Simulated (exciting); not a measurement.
## Core excitons at the O K edge of HfPbO3

Wanted: the near-edge spectrum and the bound core excitons at the O K edge of HfPbO3.

Main program and level: exciting sodium; X-ray absorption, core-level Bethe-Salpeter equation, exchange and statically screened direct term, Tamm-Dancoff, all-electron LAPW+lo LDA.

**1. Set-up**

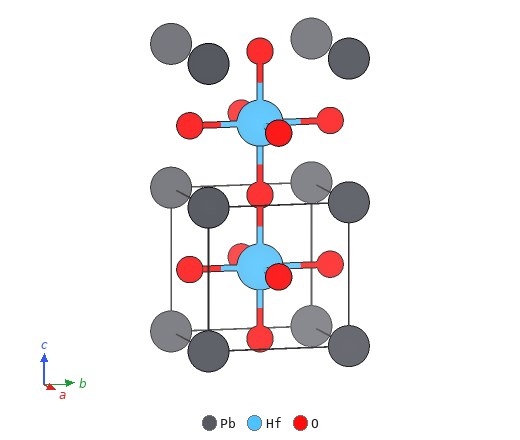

The starting structure, seen slightly off an axis (lead dark grey, hafnium blue, oxygen red). 1×1×2 cells are drawn. Some periodic images of atoms are drawn too.

Coordinates:

```xyz
5
Lattice="4.1555 0.0000 0.0000 0.0000 4.1555 0.0000 0.0000 0.0000 4.1555" Properties=species:S:1:pos:R:3 pbc="T T T"
Pb    0.0000    0.0000    0.0000
Hf    2.0777    2.0777    2.0777
O     2.0777    2.0777    0.0000
O     2.0777    0.0000    2.0777
O     0.0000    2.0777    2.0777
```

Differences between curves are given as r.m.s. difference over r.m.s. height.

**2. The self-consistent potential**

The species files are the program's own, with muffin-tin radii set in the input.

Input file input.xml:

```
<input>
  <title>HfPbO3</title>
  <structure speciespath="." autormt="false" epslat="1.0e-5">
    <crystal>
      <basevect>7.8527210046 0.0000000000 0.0000000000</basevect>
      <basevect>0.0000000000 7.8527210046 0.0000000000</basevect>
      <basevect>0.0000000000 0.0000000000 7.8527210046</basevect>
    </crystal>
    <species speciesfile="Pb.xml" rmt="2.300">
      <atom coord="0.0000000000 0.0000000000 0.0000000000"/>
    </species>
    <species speciesfile="Hf.xml" rmt="2.208">
      <atom coord="0.5000000000 0.5000000000 0.5000000000"/>
    </species>
    <species speciesfile="O.xml" rmt="1.601">
      <atom coord="0.5000000000 0.5000000000 0.0000000000"/>
      <atom coord="0.5000000000 0.0000000000 0.5000000000"/>
      <atom coord="0.0000000000 0.5000000000 0.5000000000"/>
    </species>
  </structure>
  <groundstate do="fromscratch" xctype="LDA_PW" ngridk="4 4 4" rgkmax="7" gmaxvr="14" nempty="8" swidth="0.001" maxscl="100" epsengy="1e-5"/>
</input>
```

Run with:

```bash
$ OMP_NUM_THREADS=1 mpirun -n 2 exciting
```

Numbers of over 12 decimals in the logs are rounded to 6 here.

What it wrote:

```text
EXCITING SODIUM started
********************************************************************************
* Ground-state run starting from atomic densities                              *
********************************************************************************
+ Starting initialization                                                      +
[... lattice and species ...]
 Spin treatment                             :    spin-unpolarised
 Number of Bravais lattice symmetries       :      48
[...]
+ Self-consistent loop stopped                                                 +
 STATE.OUT is written
********************************************************************************
* Groundstate module stopped                                                   *
********************************************************************************
 Total time spent (seconds)                 :       268.78
- CAUTION! Warnings have been written in file WARNING.OUT !                    -
| EXCITING SODIUM stopped                                                      =
[key lines of the parts left out:]
Total energy                               :    -36230.90479077
Fermi energy                               :         0.25670457
```

Elapsed: 4.5 min, on 2 MPI ranks of Intel Xeon at 2.50GHz (Skylake/Cascade Lake), shared host.

The warnings file holds hints only, no warning.

The mesh shows a gap of 2.29 eV. Core levels (Dirac, from the valence top):

| atom | level | energy (eV) |
| --- | --- | --- |
| O | 1s1/2 | -499.9 |

**3. A richer basis for the empty states**

Each species file gets more local orbitals, built from u and its energy derivative at 0.15 Ha and u at 0.9 Ha.

input.xml is that of step 2.

Input file SPECIES.xml, added lines:

```
<lo l="L">  <!-- L = 0, 1, 2, and 3 from Cs on -->
  <wf matchingOrder="0" trialEnergy="0.1500" searchE="false"/>
  <wf matchingOrder="1" trialEnergy="0.1500" searchE="false"/>
  <wf matchingOrder="0" trialEnergy="0.9000" searchE="false"/>
</lo>
```

Run with:

```bash
$ OMP_NUM_THREADS=1 mpirun -n 2 exciting
```

What it wrote:

```text
EXCITING SODIUM started
********************************************************************************
* Ground-state run starting from atomic densities                              *
********************************************************************************
+ Starting initialization                                                      +
[... lattice and species ...]
 Spin treatment                             :    spin-unpolarised
 Number of Bravais lattice symmetries       :      48
[...]
+ Self-consistent loop stopped                                                 +
 STATE.OUT is written
********************************************************************************
* Groundstate module stopped                                                   *
********************************************************************************
 Total time spent (seconds)                 :       251.55
- CAUTION! Warnings have been written in file WARNING.OUT !                    -
| EXCITING SODIUM stopped                                                      =
[key lines of the parts left out:]
Total energy                               :    -36230.90599462
Fermi energy                               :         0.25692252
```

It took 4.2 min on 2 MPI ranks.

Against the first ground state the total energy moves by -7 meV an atom and the gap by 0.00 eV.

**4. Screening, kernels and BSE for O atom 3**

The absorber has 2 Hf at 2.08 Å (linear, site symmetry 4/mmm).

Changes to input.xml since step 3:

```diff
@@ -20,3 +20,20 @@
   </structure>
-  <groundstate do="fromscratch" xctype="LDA_PW" ngridk="4 4 4" rgkmax="7" gmaxvr="14" nempty="8" swidth="0.001" maxscl="100" epsengy="1e-5"/>
+  <groundstate do="skip" xctype="LDA_PW" ngridk="4 4 4" rgkmax="7" gmaxvr="14" nempty="8" swidth="0.001" maxscl="100" epsengy="1e-5"/>
+  <xs xstype="BSE" ngridk="4 4 4" ngridq="4 4 4" vkloff="0.097 0.273 0.493" rgkmax="7" nempty="35" gqmax="3" lmaxapwwf="5" lmaxemat="2" broad="0.01654" tevout="true">
+    <energywindow intv="18.014 19.631" points="439"/>
+    <screening screentype="full" nempty="57"/>
+    <BSE xas="true" xasspecies="3" xasatom="1" xasedge="K" bsetype="singlet" nstlxas="1 31"/>
+    <qpointset>
+      <qpoint>0 0 0</qpoint>
+    </qpointset>
+    <plan>
+      <doonly task="xsgeneigvec"/>
+      <doonly task="writepmatxs"/>
+      <doonly task="scrgeneigvec"/>
+      <doonly task="scrwritepmat"/>
+      <doonly task="screen"/>
+      <doonly task="scrcoulint"/>
+      <doonly task="exccoulint"/>
+    </plan>
+  </xs>
 </input>
```

Input file input.xml for the last start (plan only):

```
  <plan>
    <doonly task="bse"/>
  </plan>
```

Run with:

```bash
$ OMP_NUM_THREADS=1 mpirun -n 2 exciting
$ OMP_NUM_THREADS=2 exciting
```

What it wrote:

```text
| EXCITING SODIUM started for task xsgeneigvec ( 301)                          =
One-shot GS runs for BSE calculations
One-shot GS runs for k+qmt/2 grids
Info(xsgeneigvec): Generating eigenvectors for Q-point      1
Info(xsgeneigvec): Generation of eigenvectors finished
| EXCITING SODIUM started for task writepmatxs ( 320)                          =
Info(writepmatxs): Momentum matrix elements finished
| EXCITING SODIUM started for task scrgeneigvec ( 401)                         =
One-shot GS runs for BSE calculations
One-shot GS runs for k+qmt/2 grids
[...]
Info(setup_bse_block): Setting up RR part of hamiltonian
Info(setup_bse_block): Singlet spin state
Info(bse): Diagonalizing RR Hamiltonian (TDA)
Info(bse): Invoking Lapack routine ZHEEVR
      3968 eigen solutions found in the interval:
         i1=       1 i2=    3968
Info(bse): Writing excition energies and oscillator strengths to text file.
Info(makespectrum_dist): Making spectrum using formula for coupling with time reversed AR basis.
Info(makespectrum_dist): Using formalism for vanishing momentum transfer.
Info(writederived): Writing quantities derived from the macroscopic dielectric function.
Info(bselauncher): Spectrum finished for iqmt=  1
Info(bselauncher): All done for BSE type singlet
```

Elapsed: 83 min, on 2 MPI ranks.

Wall time by task: xsgeneigvec 1.7 min, writepmatxs 59 s, scrgeneigvec 70 s, scrwritepmat 29 s, screen 17 min, scrcoulint 30 min, exccoulint 30 min, bse 2 min.

The O K spectrum of O atom 3 (energy from the Kohn–Sham onset, core level to the lowest empty state found on the meshes used, 502.18 eV; the ground-state mesh sets it, and the shifted mesh has its lowest transition 0.43 eV above it; Im ε scaled to the maximum of the singlet run; cut below the end of the band set):

| E (eV) | Im ε |
| --- | --- |
| -3.0 | 0.03 |
| -2.0 | 0.05 |
| -1.0 | 0.10 |
| 0.0 | 0.41 |
| 1.0 | 1.00 |
| 2.0 | 0.54 |
| 3.0 | 0.35 |
| 4.0 | 0.19 |
| 5.0 | 0.13 |
| 6.0 | 0.32 |
| 7.0 | 0.37 |
| 8.0 | 0.57 |
| 9.0 | 0.56 |
| 10.0 | 0.36 |
| 11.0 | 0.30 |
| 12.0 | 0.20 |
| 13.0 | 0.16 |
| 14.0 | 0.19 |
| 15.0 | 0.30 |
| 16.0 | 0.29 |
| 17.0 | 0.18 |
| 18.0 | 0.15 |
| 19.0 | 0.11 |
| 20.0 | 0.07 |
| 21.0 | 0.07 |

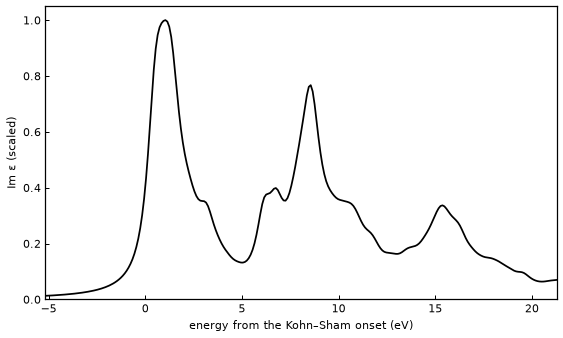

The O K edge of O atom 3.

Maxima (height): 1.0 eV (1.00), 6.8 eV (0.40), 8.6 eV (0.77) and 15.4 eV (0.34).

The Hamiltonian has 3968 rows. The lowest groups of eigenvalues and the brightest ones, on the scale above (the program counts from the shifted mesh's onset, 0.43 eV higher). Core spinors bring spin-forbidden partners, so dark means forbidden by spin or by symmetry, and the shifted mesh splits states that symmetry would keep together:

| energy (eV) | states within 10 meV | relative strength |
| --- | --- | --- |
| -0.009 | 2 | 0.038 |
| 0.111 | 2 | 0.0033 |
| 0.146 | 2 | 0.0082 |
| 0.206 | 2 | 0.0091 |
| 0.281 | 2 | 0.031 |
| 0.348 | 2 | 0.30 |
| 0.518 | 3 | 1.00 |
| 0.736 | 3 | 0.39 |
| 1.287 | 1 | 0.67 |
| 6.113 | 1 | 0.71 |
| 6.751 | 1 | 0.68 |
| 8.527 | 2 | 0.42 |
| 8.694 | 3 | 0.53 |

**5. Independent particles**

Changes to input.xml since step 4:

```diff
@@ -24,3 +24,3 @@
     <screening screentype="full" nempty="57"/>
-    <BSE xas="true" xasspecies="3" xasatom="1" xasedge="K" bsetype="singlet" nstlxas="1 31"/>
+    <BSE xas="true" xasspecies="3" xasatom="1" xasedge="K" bsetype="IP" nstlxas="1 31"/>
     <qpointset>
@@ -29,9 +29,3 @@
     <plan>
-      <doonly task="xsgeneigvec"/>
-      <doonly task="writepmatxs"/>
-      <doonly task="scrgeneigvec"/>
-      <doonly task="scrwritepmat"/>
-      <doonly task="screen"/>
-      <doonly task="scrcoulint"/>
-      <doonly task="exccoulint"/>
+      <doonly task="bse"/>
     </plan>
```

Run with:

```bash
$ OMP_NUM_THREADS=2 exciting
```

What it wrote:

```text
| EXCITING SODIUM started for task bse ( 445)                                  =
Info(bselauncher): Init time:    5.091431
Info(bselauncher): Setting up and diagonalizing BSE Hamiltonian.
Info(bselauncher): Using momentum transfer vectors from list :   1 to  1
Info(bselauncher): Distributing qmt-points over   1 processes.
Info(bselauncher): BSE type: IP
Info(bselauncher): Momentum transfer list index: iqmt=  1
Info(bselauncher): Momentum transfer: vqmtl=   0.000   0.000   0.000
Info(bse): Inspecting occupations...
Info(setranges_modxs): Number of non-reduced k-points:       64
[...]
highest unoccupied state:  60
  Opening gap with a scissor of:      0.000/H      0.000/eV
Info(select_transitions): Number of participating transitions:    3968
Info(bse): Selecting transitions...
Info(bse):bsegap (eV):   502.607882
Info(bse): IP requested, nothing much to do
Info(bse): Writing excition energies and oscillator strengths to text file.
Info(makespectrum_dist): Making spectrum using formula for coupling with time reversed AR basis.
Info(makespectrum_dist): Using formalism for vanishing momentum transfer.
Info(writederived): Writing quantities derived from the macroscopic dielectric function.
Info(bselauncher): Spectrum finished for iqmt=  1
Info(bselauncher): All done for BSE type IP
```

Elapsed: 7.5 s, on 2 threads.

Maxima (height): 2.8 eV (0.65), 10.4 eV (0.75) and 16.8 eV (0.44). The spectrum differs from the singlet run by 75 % r.m.s. Moving the earlier curve by +1.9 eV leaves 30 %. The highest maximum lies at 10.4 eV (0.75), against 1.0 eV (1.00).

**6. Exchange alone**

Changes to input.xml since step 5:

```diff
@@ -24,3 +24,3 @@
     <screening screentype="full" nempty="57"/>
-    <BSE xas="true" xasspecies="3" xasatom="1" xasedge="K" bsetype="IP" nstlxas="1 31"/>
+    <BSE xas="true" xasspecies="3" xasatom="1" xasedge="K" bsetype="RPA" nstlxas="1 31"/>
     <qpointset>
```

Run with:

```bash
$ OMP_NUM_THREADS=2 exciting
```

What it wrote:

```text
| EXCITING SODIUM started for task bse ( 445)                                  =
Info(bselauncher): Init time:    4.658995
Info(bselauncher): Setting up and diagonalizing BSE Hamiltonian.
Info(bselauncher): Using momentum transfer vectors from list :   1 to  1
Info(bselauncher): Distributing qmt-points over   1 processes.
Info(bselauncher): BSE type: RPA
Info(bselauncher): Momentum transfer list index: iqmt=  1
Info(bselauncher): Momentum transfer: vqmtl=   0.000   0.000   0.000
Info(bse): Inspecting occupations...
Info(setranges_modxs): Number of non-reduced k-points:       64
[...]
Info(setup_bse_block): Setting up RR part of hamiltonian
Info(setup_bse_block): Using RPA approximation
Info(bse): Diagonalizing RR Hamiltonian (TDA)
Info(bse): Invoking Lapack routine ZHEEVR
      3968 eigen solutions found in the interval:
         i1=       1 i2=    3968
Info(bse): Writing excition energies and oscillator strengths to text file.
Info(makespectrum_dist): Making spectrum using formula for coupling with time reversed AR basis.
Info(makespectrum_dist): Using formalism for vanishing momentum transfer.
Info(writederived): Writing quantities derived from the macroscopic dielectric function.
Info(bselauncher): Spectrum finished for iqmt=  1
Info(bselauncher): All done for BSE type RPA
```

The job ended after 2 min (2 threads).

Maxima (height): 2.8 eV (0.63), 10.5 eV (0.73) and 16.8 eV (0.45). Against the independent-particle run the r.m.s. difference is 5 %.

**7. Direct term alone**

Changes to input.xml since step 6:

```diff
@@ -24,3 +24,3 @@
     <screening screentype="full" nempty="57"/>
-    <BSE xas="true" xasspecies="3" xasatom="1" xasedge="K" bsetype="RPA" nstlxas="1 31"/>
+    <BSE xas="true" xasspecies="3" xasatom="1" xasedge="K" bsetype="triplet" nstlxas="1 31"/>
     <qpointset>
```

Run with:

```bash
$ OMP_NUM_THREADS=2 exciting
```

What it wrote:

```text
| EXCITING SODIUM started for task bse ( 445)                                  =
Info(bselauncher): Init time:    4.832020
Info(bselauncher): Setting up and diagonalizing BSE Hamiltonian.
Info(bselauncher): Using momentum transfer vectors from list :   1 to  1
Info(bselauncher): Distributing qmt-points over   1 processes.
Info(bselauncher): BSE type: triplet
Info(bselauncher): Momentum transfer list index: iqmt=  1
Info(bselauncher): Momentum transfer: vqmtl=   0.000   0.000   0.000
Info(bse): Inspecting occupations...
[...]
Info(setup_bse_block): Setting up RR part of hamiltonian
Info(setup_bse_block): Triplet spin state
Info(bse): Diagonalizing RR Hamiltonian (TDA)
Info(bse): Invoking Lapack routine ZHEEVR
      3968 eigen solutions found in the interval:
         i1=       1 i2=    3968
Info(bse): Writing excition energies and oscillator strengths to text file.
Info(makespectrum_dist): Making spectrum using formula for coupling with time reversed AR basis.
Info(makespectrum_dist): Using formalism for vanishing momentum transfer.
Info(writederived): Writing quantities derived from the macroscopic dielectric function.
Info(bselauncher): Spectrum finished for iqmt=  1
Info(bselauncher): All done for BSE type triplet
```

The job ended after 2 min (2 threads).

Maxima (height): 0.7 eV (1.04), 6.7 eV (0.42), 8.5 eV (0.74) and 15.4 eV (0.33). The spectrum differs from the singlet run by 7 % r.m.s. The highest maximum lies at 0.7 eV (1.04), against 1.0 eV (1.00).

**8. Local-field cutoff**

Changed against the first singlet run: cutoff of the screened term (bohr⁻¹) from 3 to 4.

Changes to input.xml since step 7:

```diff
@@ -21,6 +21,6 @@
   <groundstate do="skip" xctype="LDA_PW" ngridk="4 4 4" rgkmax="7" gmaxvr="14" nempty="8" swidth="0.001" maxscl="100" epsengy="1e-5"/>
-  <xs xstype="BSE" ngridk="4 4 4" ngridq="4 4 4" vkloff="0.097 0.273 0.493" rgkmax="7" nempty="35" gqmax="3" lmaxapwwf="5" lmaxemat="2" broad="0.01654" tevout="true">
+  <xs xstype="BSE" ngridk="4 4 4" ngridq="4 4 4" vkloff="0.097 0.273 0.493" rgkmax="7" nempty="35" gqmax="4" lmaxapwwf="5" lmaxemat="2" broad="0.01654" tevout="true">
     <energywindow intv="18.014 19.631" points="439"/>
     <screening screentype="full" nempty="57"/>
-    <BSE xas="true" xasspecies="3" xasatom="1" xasedge="K" bsetype="triplet" nstlxas="1 31"/>
+    <BSE xas="true" xasspecies="3" xasatom="1" xasedge="K" bsetype="singlet" nstlxas="1 31"/>
     <qpointset>
@@ -29,3 +29,5 @@
     <plan>
-      <doonly task="bse"/>
+      <doonly task="xsgeneigvec"/>
+      <doonly task="screen"/>
+      <doonly task="scrcoulint"/>
     </plan>
```

Run with:

```bash
$ OMP_NUM_THREADS=1 mpirun -n 2 exciting
```

What it wrote:

```text
| EXCITING SODIUM started for task xsgeneigvec ( 301)                          =
One-shot GS runs for BSE calculations
One-shot GS runs for k+qmt/2 grids
Info(xsgeneigvec): Generating eigenvectors for Q-point      1
Info(xsgeneigvec): Generation of eigenvectors finished
| EXCITING SODIUM started for task screen ( 430)                               =
Info(screenlauncher): Calculating screening for unshifted q-grid.
Info(screenlauncher): Number of q points:      10
Info(screenlauncher): lowest (partially)  unoccupied state:     30
Info(screenlauncher): highest (partially) occupied state  :     29
Info(screenlauncher): number of occupied states considered:   29
Info(screenlauncher): number of unoccupied states considered:   58
Info(screenlauncher): Starting loop over q-points
Info(screenlauncher): Screening for unshifted q-grid finished
Info(screenlauncher): Screening finished
| EXCITING SODIUM started for task scrcoulint ( 440)                           =
Info(scrcoulintlauncher): Setting up screened Coulomb interaction matrix W.
Info(scrcoulintlauncher): Using momentum transfer vectors from list :   1 to  1
Info(scrcoulintlauncher): Calculating screened Coulomb interaction matrix W
Info(scrcoulintlauncher): Momentum transfer list index: iqmt=  1
Info(scrcoulintlauncher): Momentum transfer: vqmtl=   0.000   0.000   0.000
Info(scrcoulintlauncher): Calculating RR block of W
Info(scrcoulint): Inspecting occupations...
Info(setranges_modxs): Number of non-reduced k-points:       64
Info(setranges_modxs): Number of states considered:       65
Info(setranges_modxs): Number of (partially) occupied states:        2
Info(setranges_modxs): Highest (partially) occupied states:       29
Info(setranges_modxs): Number of (partially) unoccupied states:       36
Info(setranges_modxs): Lowest (partially) unoccupied states:       30
Info(scrcoulint): Selecting transitions...
Info(select_transitions): Inspecting transitions in the  band interval:
  lowest occupied state:   1
  highest occupied state:   2
  lowest unoccupied state:  30
  highest unoccupied state:  60
  Opening gap with a scissor of:      0.000/H      0.000/eV
Info(select_transitions): Number of participating transitions:    3968
Info(scrcoulint): Size of file SCCLI will be about     0.119143 GB
Info(scrcoulint): Using q-grid
Info(scrcoulint): Number of reduced q-points:     10
Info(scrcoulint): Number of non-reduced q-points:     64
```

The job ended after 55 min (2 MPI ranks).

The run was cut off at its time limit.

[end of part 1 of 2]

[Banner, clock and machine lines of the logs are left out without a mark of their own.]

[Logs are printed without paths, hosts, clocks, repeated set-up lines and the standing remarks that a program may print on its own settings, such as how far it seeks lower states.]

[Hosts, paths, dates, database ids (printed as entryN), source tags and the programs' standing remarks are cut or masked in the printed files.]
